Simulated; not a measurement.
# CH₆BNS: one molecule under many settings

Aim: run CH₆BNS under a spread of inputs, and see what each costs and gives.

Method: the settings change from run to run; program: unnamed code, Gaussian basis.

## 1. The relaxed structure

An earlier PBE0-D4 in a triple-zeta def2 set relaxation fixed the geometry.

10 atoms, charge 0, spin multiplicity 1.

Atoms are counted from 1 here; the program's logs count them from 0.

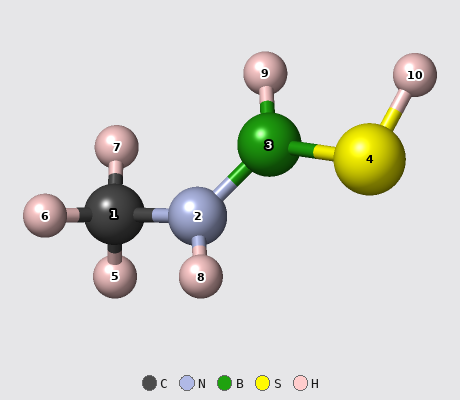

The structure; carbon dark grey, nitrogen light blue, boron green, sulfur yellow, hydrogen pink; atoms are numbered from 1 in the order of the file.

## 2. B2PLYP/x2c-TZVPPall

This run has atoms shaken by 0.03 Å, a grid of angular degree 11, finite nuclei, a point charge of 1.00 e beside it, relativity set to scalar, high accuracy, the search for lower states set to light.

Input file in.yaml:

```yaml
crystal:
  periodic: [false, false, false]
  atoms:
    - {symbol: C, position_ang: [-1.377910, 0.594201, -0.227031]}
    - {symbol: N, position_ang: [-0.347802, -0.397188, -0.257707]}
    - {symbol: B, position_ang: [0.969846, -0.123968, 0.219518]}
    - {symbol: S, position_ang: [2.155903, -1.476850, 0.036409]}
    - {symbol: H, position_ang: [-1.729648, 0.892671, -1.103273]}
    - {symbol: H, position_ang: [-2.246607, 0.183341, 0.333340]}
    - {symbol: H, position_ang: [-1.048280, 1.475211, 0.307504]}
    - {symbol: H, position_ang: [-0.632073, -1.229307, -0.713284]}
    - {symbol: H, position_ang: [1.223474, 0.879917, 0.735601]}
    - {symbol: H, position_ang: [3.166861, -0.845112, 0.648919]}
basis:
  gaussian: {orbitals: x2c-TZVPPall, final_grid: {core_spheres: 5, valence_spheres: 4, degree: 11}, nuclear_model: gaussian, point_charges: [{charge: 1.00, position_ang: [7.042, 0.975, -0.215]}]}
hamiltonian: {xc: {name: B2PLYP}, pseudopotentials: {relativity: scalar}}
accuracy: high
scf: {lower_state_search: light}
output: {forces: true}
```

On the command line:

```sh
$ dft run in.yaml --threads 2 --pin off --events-out ev --progress --plain --max-ram 4352MiB
```

Output (excerpt; [...] marks lines left out):

```text
Functional definition: B2PLYP
  name "B2PLYP"
  cite "Grimme, J. Chem. Phys. 124, 034108 (2006) doi:10.1063/1.2148954"
  cite "Becke, Phys. Rev. A 38, 3098 (1988) doi:10.1103/PhysRevA.38.3098"
  cite "Lee, Yang & Parr, Phys. Rev. B 37, 785 (1988) doi:10.1103/PhysRevB.37.785"
[...]
3869 factors; integrals over basis functions are off by at most 3.2e-8 eV
[...]
mean field -14158.23824442 eV, -520.3056586840 hartree, gradient 5.8e-8 eV, S^2 0.000000; 0 other end points of the search recorded, 0 dependent functions left out
8 core orbitals not correlated: weight in the atoms' cores, before any rotation towards them, 1.000 or more for the frozen orbitals, at most 0.000 for the correlated occupied ones
reference -14158.23828870 eV, -520.3056603112 hartree; 12, 12 occupied and 199, 199 virtual orbitals, 3869 factors
second order -22.14013175 eV of doubles, -0.00000000 eV of singles
[...]
Total energy: -14164.21612427 eV, -520.5253417165 hartree
Relativity: scalar
Atom 0 at    -1.377910     0.594201    -0.227031 Å, force    -0.361628    -1.106456     4.588050 eV/Å
Atom 1 at    -0.347802    -0.397188    -0.257707 Å, force     2.012730     1.255699     0.496268 eV/Å
Atom 2 at     0.969846    -0.123968     0.219518 Å, force    -1.932776    -1.404606    -0.918257 eV/Å
Atom 3 at     2.155903    -1.476850     0.036409 Å, force     0.756069    -0.068159     0.094594 eV/Å
Atom 4 at    -1.729648     0.892671    -1.103273 Å, force    -1.221976     1.112945    -4.172798 eV/Å
Atom 5 at    -2.246607     0.183341     0.333340 Å, force     0.363837     0.413778    -0.217305 eV/Å
Atom 6 at    -1.048280     1.475211     0.307504 Å, force     0.206316     0.038966     0.157494 eV/Å
Atom 7 at    -0.632073    -1.229307    -0.713284 Å, force     0.089876    -0.763655    -0.262940 eV/Å
Atom 8 at     1.223474     0.879917     0.735601 Å, force     0.192940     0.649244     0.246425 eV/Å
Atom 9 at     3.166861    -0.845112     0.648919 Å, force    -0.082156    -0.112106     0.004349 eV/Å
Dipole moment:    -0.521558     0.138308    -0.063274 e Å
```

It took 44 s on 2 threads of Arm Neoverse V1, shared host; peak memory 1.3 GiB.

Largest force 4.733 eV/Å, dipole 2.61 D.

## 3. B3LYP5/aug-cc-pVDZ

Set apart from the defaults: multiplicity 3.

Input file in.yaml:

```yaml
crystal:
  periodic: [false, false, false]
  atoms:
    - {symbol: C, position_ang: [-1.419795, 0.603243, -0.178227]}
    - {symbol: N, position_ang: [-0.345961, -0.358312, -0.260453]}
    - {symbol: B, position_ang: [0.946050, -0.176293, 0.215673]}
    - {symbol: S, position_ang: [2.178222, -1.501657, 0.025410]}
    - {symbol: H, position_ang: [-1.782489, 0.888862, -1.170669]}
    - {symbol: H, position_ang: [-2.266936, 0.213798, 0.395113]}
    - {symbol: H, position_ang: [-1.056467, 1.501080, 0.321265]}
    - {symbol: H, position_ang: [-0.601167, -1.223679, -0.711127]}
    - {symbol: H, position_ang: [1.244805, 0.850191, 0.748873]}
    - {symbol: H, position_ang: [3.186738, -0.848432, 0.617042]}
basis:
  gaussian: {orbitals: aug-cc-pVDZ}
magnetization: {spin_polarized: true, initial_magnetization: 2}
hamiltonian: {xc: {name: B3LYP5}}
output: {forces: true}
```

The command is unchanged.

Output (excerpt; [...] marks lines left out):

```text
Functional definition: B3LYP5
  name "B3LYP5"
  cite "Stephens, Devlin, Chabalowski & Frisch, J. Phys. Chem. 98, 11623 (1994) doi:10.1021/j100096a001"
  cite "Becke, Phys. Rev. A 38, 3098 (1988) doi:10.1103/PhysRevA.38.3098"
  cite "Lee, Yang & Parr, Phys. Rev. B 37, 785 (1988) doi:10.1103/PhysRevB.37.785"
  cite "Vosko, Wilk & Nusair, Can. J. Phys. 58, 1200 (1980) doi:10.1139/p80-159"
[...]
1479 factors; integrals over basis functions are off by at most 7.6e-4 eV
[...]
mean field -14130.17721948 eV, -519.2744350378 hartree, gradient 3.0e-6 eV, S^2 2.007590; 9 other end points of the search recorded, 0 dependent functions left out
[...]
reference -14130.17754039 eV, -519.2744468309 hartree; 21, 19 occupied and 129, 131 virtual orbitals, 1479 factors
Total energy: -14130.17754039 eV, -519.2744468309 hartree
Atom 0 at    -1.419795     0.603243    -0.178227 Å, force     0.642379    -0.005896     0.200909 eV/Å
Atom 1 at    -0.345961    -0.358312    -0.260453 Å, force    -4.298664    -0.819464    -1.673750 eV/Å
Atom 2 at     0.946050    -0.176293     0.215673 Å, force     3.598384     2.347722     2.110004 eV/Å
Atom 3 at     2.178222    -1.501657     0.025410 Å, force     0.106137    -1.198635    -0.483568 eV/Å
Atom 4 at    -1.782489     0.888862    -1.170669 Å, force    -0.101173    -0.053407    -0.356253 eV/Å
Atom 5 at    -2.266936     0.213798     0.395113 Å, force    -0.246043    -0.255094     0.112449 eV/Å
Atom 6 at    -1.056467     1.501080     0.321265 Å, force     0.129883     0.126062     0.093991 eV/Å
Atom 7 at    -0.601167    -1.223679    -0.711127 Å, force    -0.233088    -0.310497    -0.204499 eV/Å
Atom 8 at     1.244805     0.850191     0.748873 Å, force     0.063928    -0.036465     0.005587 eV/Å
Atom 9 at     3.186738    -0.848432     0.617042 Å, force     0.338257     0.205674     0.195131 eV/Å
Dipole moment:    -0.477069    -0.223799    -0.239796 e Å
```

It took 57 s on 2 threads of Arm Neoverse V1, shared host; peak memory 0.57 GiB.

Largest force 4.787 eV/Å, dipole 2.78 D, ⟨S²⟩ 2.008.

## 4. revPBE0/pcseg-2

Set apart from the defaults: density fitting with cc-pVTZ-jkfit, finite nuclei, a point charge of 2.00 e beside it, D3(BJ) dispersion, high accuracy, the search for lower states set to off.

Edit in.yaml of step 3 so:

```diff
@@ -14,5 +14,6 @@
 basis:
-  gaussian: {orbitals: aug-cc-pVDZ}
-magnetization: {spin_polarized: true, initial_magnetization: 2}
-hamiltonian: {xc: {name: B3LYP5}}
+  gaussian: {orbitals: pcseg-2, fitting: {mean_field: cc-pVTZ-jkfit}, nuclear_model: gaussian, point_charges: [{charge: 2.00, position_ang: [8.100, -0.747, 0.443]}]}
+hamiltonian: {xc: {name: revPBE0}, dispersion: d3bj}
+accuracy: high
+scf: {lower_state_search: off}
 output: {forces: true}
```

Launched as before.

Output (excerpt; [...] marks lines left out):

```text
Functional definition: revPBE0
  name "revPBE0"
  cite "Zhang & Yang, Phys. Rev. Lett. 80, 890 (1998) doi:10.1103/PhysRevLett.80.890"
  cite "Adamo & Barone, J. Chem. Phys. 110, 6158 (1999) doi:10.1063/1.478522"
  cite "Perdew, Burke & Ernzerhof, Phys. Rev. Lett. 77, 3865 (1996) doi:10.1103/PhysRevLett.77.3865"
[...]
538 factors; integrals over basis functions are off by at most 9.1e-1 eV
[...]
mean field -14137.10008954 eV, -519.5288458201 hartree, gradient 3.1e-8 eV, S^2 0.000000; 0 other end points of the search recorded, 0 dependent functions left out
[...]
reference -14137.10009392 eV, -519.5288459810 hartree; 20, 20 occupied and 188, 188 virtual orbitals, 538 factors
Total energy: -14137.50585740 eV, -519.5437575136 hartree
Atom 0 at    -1.419795     0.603243    -0.178227 Å, force    -0.285168     0.287523     0.047023 eV/Å
Atom 1 at    -0.345961    -0.358312    -0.260453 Å, force     0.571581    -0.259609     0.038740 eV/Å
Atom 2 at     0.946050    -0.176293     0.215673 Å, force    -0.726277     0.425380    -0.044812 eV/Å
Atom 3 at     2.178222    -1.501657     0.025410 Å, force     0.392556    -0.412054    -0.133376 eV/Å
Atom 4 at    -1.782489     0.888862    -1.170669 Å, force     0.049367    -0.052658     0.054763 eV/Å
Atom 5 at    -2.266936     0.213798     0.395113 Å, force     0.085693    -0.006478    -0.041458 eV/Å
Atom 6 at    -1.056467     1.501080     0.321265 Å, force    -0.031769    -0.027767    -0.016519 eV/Å
Atom 7 at    -0.601167    -1.223679    -0.711127 Å, force    -0.041215     0.024383     0.011513 eV/Å
Atom 8 at     1.244805     0.850191     0.748873 Å, force     0.079985    -0.058159    -0.005711 eV/Å
Atom 9 at     3.186738    -0.848432     0.617042 Å, force    -0.020212     0.104465     0.111845 eV/Å
Dipole moment:    -0.745048     0.222033    -0.074139 e Å
Checks for a lower state left out: stability, starts, cluster_reference, orbital_swaps, neighbouring_geometries, increment
```

Run time: 4.4 s. Hardware: 2 threads of Arm Neoverse V1, shared host; peak memory 0.28 GiB.

Largest force 0.843 eV/Å, dipole 3.75 D.

## 5. r2SCANh/cc-pVDZ

Set apart from the defaults: charge +1, multiplicity 2.

Edit in.yaml of step 4 so:

```diff
@@ -14,6 +14,5 @@
 basis:
-  gaussian: {orbitals: pcseg-2, fitting: {mean_field: cc-pVTZ-jkfit}, nuclear_model: gaussian, point_charges: [{charge: 2.00, position_ang: [8.100, -0.747, 0.443]}]}
-hamiltonian: {xc: {name: revPBE0}, dispersion: d3bj}
-accuracy: high
-scf: {lower_state_search: off}
-output: {forces: true}
+  gaussian: {orbitals: cc-pVDZ}
+total_charge: 1
+magnetization: {spin_polarized: true, initial_magnetization: 1}
+hamiltonian: {xc: {name: r2SCANh}}
```

Launched as before.

Output (excerpt; [...] marks lines left out):

```text
Functional definition: r2SCANh
  name "r2SCANh"
  cite "Bursch, Neugebauer, Ehlert & Grimme, J. Chem. Phys. 156, 134105 (2022) doi:10.1063/5.0086040"
  cite "Furness, Kaplan, Ning, Perdew & Sun, J. Phys. Chem. Lett. 11, 8208 (2020) doi:10.1021/acs.jpclett.0c02405"
  cite "Furness, Kaplan, Ning, Perdew & Sun, J. Phys. Chem. Lett. 11, 9248 (2020) doi:10.1021/acs.jpclett.0c03077"
  parent r2scan
[...]
851 factors; integrals over basis functions are off by at most 1.1e-3 eV
[...]
mean field -14126.74444955 eV, -519.1482830696 hartree, gradient 2.7e-5 eV, S^2 0.776661; 0 other end points of the search recorded, 0 dependent functions left out
reference -14126.74445909 eV, -519.1482834202 hartree; 20, 19 occupied and 70, 71 virtual orbitals, 851 factors
Total energy: -14126.74445909 eV, -519.1482834202 hartree
```

It took 4.9 s on 2 threads of Arm Neoverse V1, shared host; peak memory 0.25 GiB.

⟨S²⟩ 0.777.

[end of part 1 of 2]
